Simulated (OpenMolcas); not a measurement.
**Ni²⁺: multiconfigurational calculation**

Ni²⁺, among 6 point charges of −2.2 e at 2.14 Å, trigonal antiprism (D3d), axial distortion 1.2, whose field is part of the energies. Computed at this level: state-averaged CASSCF, active space 8 electrons in the shell 3d, basis ANO-RCC-VDZP, DKH2 scalar Hamiltonian, spin-orbit coupling by RASSI with atomic mean-field integrals (OpenMolcas).

### Log (extracts)
```
--- SEWARD ---
Basis set label: NI.ANO-RCC...5S4P2D1F.

      Electronic valence basis set:
      ------------------
      Associated Effective Charge  28.000000 au
      Associated Actual Charge     28.000000 au
      Nuclear Model: Point charge

      Shell  nPrim  nBasis  Cartesian Spherical Contaminant
         s      21       5        X
         p      15       4        X
         d      10       2                 X
         f       6       1                 X
                  Relativistic Douglas-Kroll-Hess integrals:
                    - DKH order of Hamiltonian: 2
                    - DKH order of Properties : 0
                  Atomic mean-field integrals
--- RASSCF ---
Wave function specifications:
      -----------------------------

      Number of closed shell electrons          18
      Number of electrons in active shells       8
      Max number of holes in RAS1 space          0
      Max nr of electrons in RAS3 space          0
      Number of inactive orbitals                9
      Number of active orbitals                  5
      Number of secondary orbitals              20
      Spin quantum number                      1.0
      State symmetry                             1
Orbital specifications:
      -----------------------

      Symmetry species                           1   2
                                                ag  au
      Frozen orbitals                            0   0
      Inactive orbitals                          3   6
      Active orbitals                            5   0
      RAS1 orbitals                              0   0
      RAS2 orbitals                              5   0
      RAS3 orbitals                              0   0
      Secondary orbitals                         7  13
      Deleted orbitals                           0   0
      Number of basis functions                 15  19
      Number of CSFs                            10
      Number of root(s) required                10
      Iter CI   SX   CI       RASSCF       Energy    max ROT     max BLB   max BLB  Level Ln srch  Step   QN
          iter iter root      energy       change     param      element    value   shift minimum  type update
 Nr of preliminary CI iterations:   1
      Total energies have been shifted. Add                -1000.00 au
        1   1    7    0  -524.60946945    0.00E+00   8.26E-02    4  11 1  3.37E-01*  0.29   0.00    SX    NO
        2   1    8    0  -524.65838296   -4.89E-02* -5.00E-02    6  12 2  2.52E-01*  0.58   0.00    SX    NO
        3   1    8    0  -524.68244201   -2.41E-02*  3.09E-02    4  10 2 -1.39E-01*  0.38   0.00    SX    NO
        4   1    8    0  -524.68973249   -7.29E-03* -2.33E-02    6  12 2  1.00E-01*  0.51   0.00    SX    NO
        5   1    7    0  -524.69394747   -4.21E-03* -8.45E-03    4  10 2 -6.98E-02*  0.41   0.61    QN   YES
        6   1    6    0  -524.69728896   -3.34E-03*  6.00E-03    6   9 1 -9.08E-03*  0.45   1.04    QN   YES
        7   1    6    0  -524.69738782   -9.89E-05*  7.72E-03    6   9 1 -5.63E-03*  0.45   2.31    LS   YES
        8   1    6    0  -524.69743439   -4.66E-05* -1.71E-03    5  11 2  3.84E-03*  0.45   1.02    QN   YES
        9   1    6    0  -524.69744482   -1.04E-05* -1.06E-03    5  11 2  6.01E-04*  0.45   1.22    QN   YES
       10   1    6    0  -524.69744639   -1.58E-06* -4.40E-03    6  10 1 -6.81E-04*  0.45   2.50    QN   YES
        ...
       19   1    6    0  -524.69837300   -2.65E-05*  3.31E-04    5  12 1  1.60E-03*  0.38   1.07    QN   YES
       20   1    6    0  -524.69837470   -1.70E-06*  8.20E-04    5  12 1  2.82E-04*  0.38   1.20    QN   YES
       21   1    4    0  -524.69837491   -2.10E-07*  9.47E-05    6  13 1 -7.71E-05   0.38   1.10    QN   YES
       22   1    4    0  -524.69837491   -7.35E-09   4.31E-06    6  13 1 -1.66E-05   0.38   1.10    QN   YES
      Convergence after 22 iterations
       23   1    4    0  -524.69837491   -2.11E-10   4.31E-06    4  10 2 -2.88E-06   0.38   1.10    QN   YES
      Natural orbitals and occupation numbers for root  1
      sym 1:   1.022168   2.000000   1.022168   1.977832   1.977832
      Natural orbitals and occupation numbers for root  2
      sym 1:   1.499999   2.000000   1.500001   1.499999   1.500001
      Natural orbitals and occupation numbers for root  3
      sym 1:   1.620206   1.379794   2.000000   1.620206   1.379794
::    RASSCF root number  1 Total energy:  -1524.75307512
::    RASSCF root number  2 Total energy:  -1524.74271871
::    RASSCF root number  3 Total energy:  -1524.72584528
::    RASSCF root number  4 Total energy:  -1524.72584522
::    RASSCF root number  5 Total energy:  -1524.72363837
::    RASSCF root number  6 Total energy:  -1524.71397583
::    RASSCF root number  7 Total energy:  -1524.71397582
::    RASSCF root number  8 Total energy:  -1524.66057084
::    RASSCF root number  9 Total energy:  -1524.61205202
::    RASSCF root number 10 Total energy:  -1524.61205192
--- RASSCF ---
Wave function specifications:
      -----------------------------

      Number of closed shell electrons          18
      Number of electrons in active shells       8
      Max number of holes in RAS1 space          0
      Max nr of electrons in RAS3 space          0
      Number of inactive orbitals                9
      Number of active orbitals                  5
      Number of secondary orbitals              20
      Spin quantum number                      0.0
      State symmetry                             1
Orbital specifications:
      -----------------------

      Symmetry species                           1   2
                                                ag  au
      Frozen orbitals                            0   0
      Inactive orbitals                          3   6
      Active orbitals                            5   0
      RAS1 orbitals                              0   0
      RAS2 orbitals                              5   0
      RAS3 orbitals                              0   0
      Secondary orbitals                         7  13
      Deleted orbitals                           0   0
      Number of basis functions                 15  19
      Number of CSFs                            15
      Number of root(s) required                15
      Iter CI   SX   CI       RASSCF       Energy    max ROT     max BLB   max BLB  Level Ln srch  Step   QN
          iter iter root      energy       change     param      element    value   shift minimum  type update
 Nr of preliminary CI iterations:   1
      Total energies have been shifted. Add                -1000.00 au
        1   1    7    0  -524.61509960    0.00E+00   5.12E-03    8  15 1 -1.20E-02*  0.40   0.00    SX    NO
        2   1    7    0  -524.61520570   -1.06E-04* -1.91E-03    4  12 2 -1.20E-02*  0.38   0.00    SX    NO
        3   1    7    0  -524.61524154   -3.58E-05*  3.77E-03    5  11 2  6.98E-03*  0.39   0.00    SX    NO
        4   1    7    0  -524.61526699   -2.54E-05* -1.55E-03    4  12 2 -7.20E-03*  0.38   0.00    SX    NO
        5   1    7    0  -524.61528643   -1.94E-05*  2.96E-03    5  11 2  5.36E-03*  0.39   0.59    SX   YES
        6   1    6    0  -524.61530267   -1.62E-05*  8.51E-04    4  12 2 -5.12E-03*  0.38   0.60    QN   YES
        7   1    6    0  -524.61532597   -2.33E-05*  2.78E-03    5  10 1  9.83E-04*  0.38   1.38    QN   YES
        8   1    6    0  -524.61533876   -1.28E-05*  4.11E-03    5  10 1  1.02E-03*  0.38   2.50    LS   YES
        9   1    6    0  -524.61534797   -9.21E-06* -5.01E-03    5  11 2  2.83E-03*  0.38   1.30    QN   YES
       10   1    6    0  -524.61536136   -1.34E-05* -4.95E-03    5  11 2  1.96E-03*  0.38   2.00    LS   YES
       11   1    6    0  -524.61536597   -4.61E-06*  6.49E-04    4  12 2  1.07E-03*  0.37   1.01    QN   YES
       12   1    5    0  -524.61536682   -8.44E-07*  6.38E-05    5  11 2  9.81E-05   0.37   1.11    QN   YES
       13   1    4    0  -524.61536683   -1.45E-08* -2.85E-05    5   9 1 -3.09E-05   0.37   1.24    QN   YES
       14   1    4    0  -524.61536683   -2.42E-09   1.49E-05    4  12 2 -1.31E-05   0.37   1.48    QN   YES
      Convergence after 14 iterations
       15   1    4    0  -524.61536683   -5.42E-10   1.49E-05    5  13 1 -5.16E-06   0.37   1.48    QN   YES
      Natural orbitals and occupation numbers for root  1
      sym 1:   1.821541   1.241158   1.874665   1.821532   1.241103
      Natural orbitals and occupation numbers for root  2
      sym 1:   1.067365   1.065409   1.997664   1.947327   1.922235
      Natural orbitals and occupation numbers for root  3
      sym 1:   1.066330   1.066433   1.999994   1.932987   1.934256
::    RASSCF root number  1 Total energy:  -1524.67340812
::    RASSCF root number  2 Total energy:  -1524.67280682
::    RASSCF root number  3 Total energy:  -1524.67280676
::    RASSCF root number  4 Total energy:  -1524.65571305
::    RASSCF root number  5 Total energy:  -1524.65571295
::    RASSCF root number  6 Total energy:  -1524.64424062
::    RASSCF root number  7 Total energy:  -1524.64424060
::    RASSCF root number  8 Total energy:  -1524.62702584
::    RASSCF root number  9 Total energy:  -1524.62656780
::    RASSCF root number 10 Total energy:  -1524.59750287
::    RASSCF root number 11 Total energy:  -1524.59750287
::    RASSCF root number 12 Total energy:  -1524.57885902
::    RASSCF root number 13 Total energy:  -1524.57885862
::    RASSCF root number 14 Total energy:  -1524.56316307
::    RASSCF root number 15 Total energy:  -1524.44209349
--- RASSI ---
SPIN-FREE ENERGIES:
  (Shifted by EMIN (a.u.) =      -1524.7530751161)

 SF State       Relative EMIN(au)   Rel lowest level(eV)    D:o, cm**(-1)      L_eff

     1             0.0000000000        0.0000000000              0.0000         2.9
     2             0.0103564048        0.2818121307           2272.9681         3.0
     3             0.0272298372        0.7409616184           5976.2585         2.9
     4             0.0272298974        0.7409632563           5976.2717         2.9
     5             0.0294367483        0.8010147288           6460.6195         2.8
     6             0.0390992832        1.0639456961           8581.3008         2.9
     7             0.0390992968        1.0639460678           8581.3038         2.9
    11             0.0796669987        2.1678494721          17484.8852         2.2
    12             0.0802682974        2.1842116448          17616.8550         3.0
    13             0.0802683524        2.1842131392          17616.8670         3.0
     8             0.0925042742        2.5171695344          20302.3415         1.4
    14             0.0973620690        2.6493568650          21368.5042         3.4
    15             0.0973621624        2.6493594066          21368.5247         3.4
    16             0.1088344952        2.9615374858          23886.4107         2.1
    17             0.1088345183        2.9615381139          23886.4158         2.1
    18             0.1260492722        3.4299754312          27664.6175         4.0
    19             0.1265073174        3.4424394771          27765.1469         4.0
     9             0.1410230944        3.8374338905          30950.9917         1.2
    10             0.1410231990        3.8374367371          30951.0146         1.2
    20             0.1555722420        4.2333363656          34144.1605         3.8
    21             0.1555722457        4.2333364656          34144.1613         3.8
    22             0.1742160942        4.7406614287          38236.0130         3.7
    23             0.1742164941        4.7406723117          38236.1008         3.7
    24             0.1899120440        5.1677699826          41680.8759         3.7
    25             0.3109816285        8.4622412090          68252.5783         0.2
     Dipole printing threshold changed to   1.00000000E+00
Eigenvalues of complex Hamiltonian:
   -----------------------------------
  (Shifted by EMIN (a.u.) =      -1524.7530751161)

 SO State       Relative EMIN(au)   Rel lowest level(eV)    D:o, cm**(-1)     J-value

     1            -0.0015839966        0.0000000000              0.0000         2.1
     2            -0.0015839960        0.0000000170              0.0001         2.1
     3            -0.0006013970        0.0267378982            215.6557         2.5
     4             0.0100609881        0.3168761760           2555.7787         1.9
     5             0.0108581212        0.3385672722           2730.7292         1.8
     6             0.0108581221        0.3385672968           2730.7294         1.8
     7             0.0250097604        0.7236529938           5836.6550         3.1
     8             0.0250097664        0.7236531570           5836.6563         3.1
     9             0.0253522879        0.7329736407           5911.8311         3.2
    10             0.0253523386        0.7329750207           5911.8422         3.2
    11             0.0255953944        0.7395889062           5965.1868         3.3
    12             0.0283329400        0.8140813169           6566.0086         2.8
    13             0.0307494971        0.8798391871           7096.3816         2.3
    14             0.0307495030        0.8798393457           7096.3829         2.3
    15             0.0308195238        0.8817447105           7111.7507         2.3
    16             0.0366151826        1.0394526197           8383.7508         2.4
    17             0.0375168129        1.0639872299           8581.6358         2.0
    18             0.0401008271        1.1343018372           9148.7613         2.1
    19             0.0401008394        1.1343021731           9148.7640         2.1
    20             0.0424550781        1.1983642717           9665.4597         2.2
    21             0.0424550854        1.1983644699           9665.4613         2.2
    22             0.0797631220        2.2135678645          17853.6289         2.1
    23             0.0800310697        2.2208590941          17912.4366         1.8
    24             0.0800311247        2.2208605881          17912.4487         1.8
    25             0.0921366355        2.5502683205          20569.3012         1.7
    26             0.0921366376        2.5502683757          20569.3016         1.7
    27             0.0928497393        2.5696728632          20725.8094         1.9
    28             0.0984453319        2.7219366952          21953.9000         1.7
    29             0.0984454237        2.7219391924          21953.9202         1.7
    30             0.1085557175        2.9970543019          24172.8732         1.2
    31             0.1085557432        2.9970550013          24172.8788         1.2
    32             0.1261403238        3.4755558154          28032.2481         2.8
    33             0.1265953445        3.4879375594          28132.1136         2.8
    34             0.1398893803        3.8496867038          31049.8173         1.2
    35             0.1398893806        3.8496867107          31049.8173         1.2
    36             0.1411471728        3.8839129807          31325.8708         1.4
    37             0.1411472764        3.8839157978          31325.8935         1.4
    38             0.1425238931        3.9213754473          31628.0260         1.1
    39             0.1426115710        3.9237612862          31647.2691         1.2
    40             0.1557789019        4.2820626116          34537.1641         3.3
    41             0.1557789054        4.2820627085          34537.1649         3.3
Weights of the five most important spin-orbit-free states for each spin-orbit state.

 SO State  Total energy (au)           Spin-free states, spin, and weights
 -------------------------------------------------------------------------------------------------------
    1        -0.001584       1 1.0  0.8943    2 1.0  0.0986    3 1.0  0.0056    5 1.0  0.0006   15 0.0  0.0006
    2        -0.001584       1 1.0  0.8943    2 1.0  0.0986    4 1.0  0.0056    5 1.0  0.0006   14 0.0  0.0006
    3        -0.000601       1 1.0  0.9825    3 1.0  0.0073    4 1.0  0.0073   11 0.0  0.0014    6 1.0  0.0006
    4         0.010061       2 1.0  0.9884    7 1.0  0.0046    6 1.0  0.0046    4 1.0  0.0010    3 1.0  0.0010
    5         0.010858       2 1.0  0.8684    1 1.0  0.0932    5 1.0  0.0234    3 1.0  0.0103    6 1.0  0.0030
    6         0.010858       2 1.0  0.8684    1 1.0  0.0933    5 1.0  0.0234    4 1.0  0.0103    7 1.0  0.0030
    7         0.025010       3 1.0  0.4641    4 1.0  0.4640    6 1.0  0.0585    5 1.0  0.0098    7 1.0  0.0029
    8         0.025010       3 1.0  0.4641    4 1.0  0.4641    7 1.0  0.0585    5 1.0  0.0098    6 1.0  0.0029
    9         0.025352       3 1.0  0.7223    5 1.0  0.2137    6 1.0  0.0186    2 1.0  0.0179    7 1.0  0.0131
   10         0.025352       4 1.0  0.7223    5 1.0  0.2137    7 1.0  0.0186    2 1.0  0.0179    6 1.0  0.0131
   11         0.025595       5 1.0  0.5025    4 1.0  0.2396    3 1.0  0.2396    1 1.0  0.0086    7 1.0  0.0044
   12         0.028333       4 1.0  0.4866    3 1.0  0.4866    6 1.0  0.0116    7 1.0  0.0116    2 1.0  0.0036
```

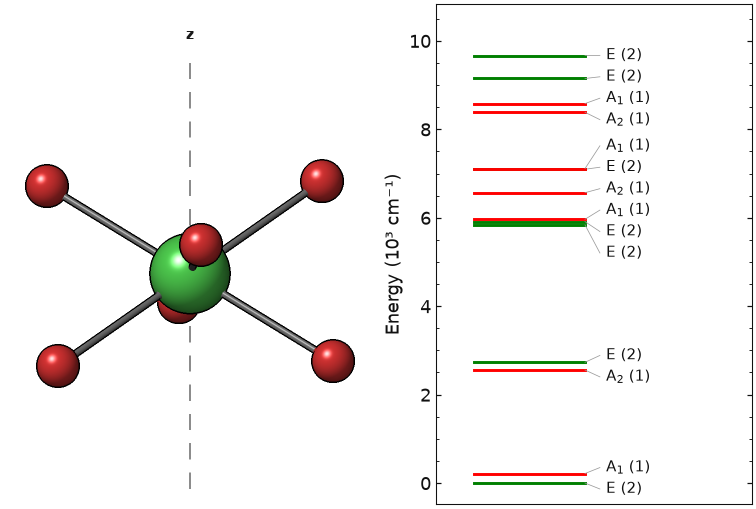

Fig. 1: Ni²⁺ (3d⁸) among 6 point charges of −2.2 e at 2.14 Å, arranged as: trigonal antiprism (D3d), axial distortion 1.2, with its levels. Labels give the representation in O, Td, D4 or D3 as the site allows (double group for half-integer spin) where it could be assigned and, in brackets, the degeneracy; spin-free states, where drawn, share the zero of the spin-orbit levels. The ground level is E, doubly degenerate, 100 % from states of spin multiplicity 3. Its principal g values are 0.00, 0.00 and 6.91, easy-axis. The next level lies at 216 cm⁻¹ (A₁).

### Input file
```
&GATEWAY
Coord
1

Ni 0.0 0.0 0.0
Basis=ANO-RCC-VDZP
Group=XYZ
NoMove
AngMom=0.0 0.0 0.0
AMFI
XField
3 Angstrom 0
0.000000 1.950138 0.881228 -2.200000
1.688869 -0.975069 0.881228 -2.200000
1.688869 0.975069 -0.881228 -2.200000
&SEWARD
&RASSCF
FileOrb=start.orb
Symmetry=1
Spin=3
nActEl=8 0 0
Inactive=3 6
Ras2=5 0
CIRoot=10 10 1
SDav=10
CIMx=300
Iter=120 100
PrWF=0.3
OrbListing=Nothing
MaxOrb=0
>>> COPY $Project.JobIph JOB001
&RASSCF
FileOrb=start.orb
Symmetry=1
Spin=1
nActEl=8 0 0
Inactive=3 6
Ras2=5 0
CIRoot=15 15 1
SDav=15
CIMx=300
Iter=120 100
PrWF=0.3
OrbListing=Nothing
MaxOrb=0
>>> COPY $Project.JobIph JOB002
&RASSI
NrOfJobIphs=2 10 15
1 2 3 4 5 6 7 8 9 10
1 2 3 4 5 6 7 8 9 10 11 12 13 14 15
IphNames
JOB001
JOB002
EJob
SpinOrbit
DIPRint=1.0
SOCoupling=1000.0
Subsets=2
Property=9
'ANGMOM' 1 'ANGMOM' 2 'ANGMOM' 3 'MLTPL  1' 1 'MLTPL  1' 2 'MLTPL  1' 3
'AMFI' 1 'AMFI' 2 'AMFI' 3
SOProperty=3
'ANGMOM' 1 'ANGMOM' 2 'ANGMOM' 3
```

The file start.orb holds starting orbitals from an earlier step. A driver script formed the levels outside the program, from RASSI's spin-orbit matrix and the active-space energies, averaged over the components of each term or state.

Run as:
```bash
OMP_NUM_THREADS=1 MOLCAS_MEM=1689 MOLCAS_PROJECT=a pymolcas a.inp > a.log  # once for each step of the input, in one work folder
```

### Key numbers

| quantity | value |
| --- | --- |
| outcome | converged |
| energy of the lowest spin-free term | −1524.75308 hartree |
| energy of the lowest spin-orbit level | −1524.75466 hartree |
| largest spread among components of a term | 0.1 cm⁻¹ |
| hardware | 1 thread of Arm Neoverse V1, 24 GiB of memory available, shared host |
| wall time | 7.5 s |

### Remarks

Without dynamic correlation the splittings between terms come out too large, often by 20 to 50 %. Limits: point charges lack covalency, field too small at true ligand charges.
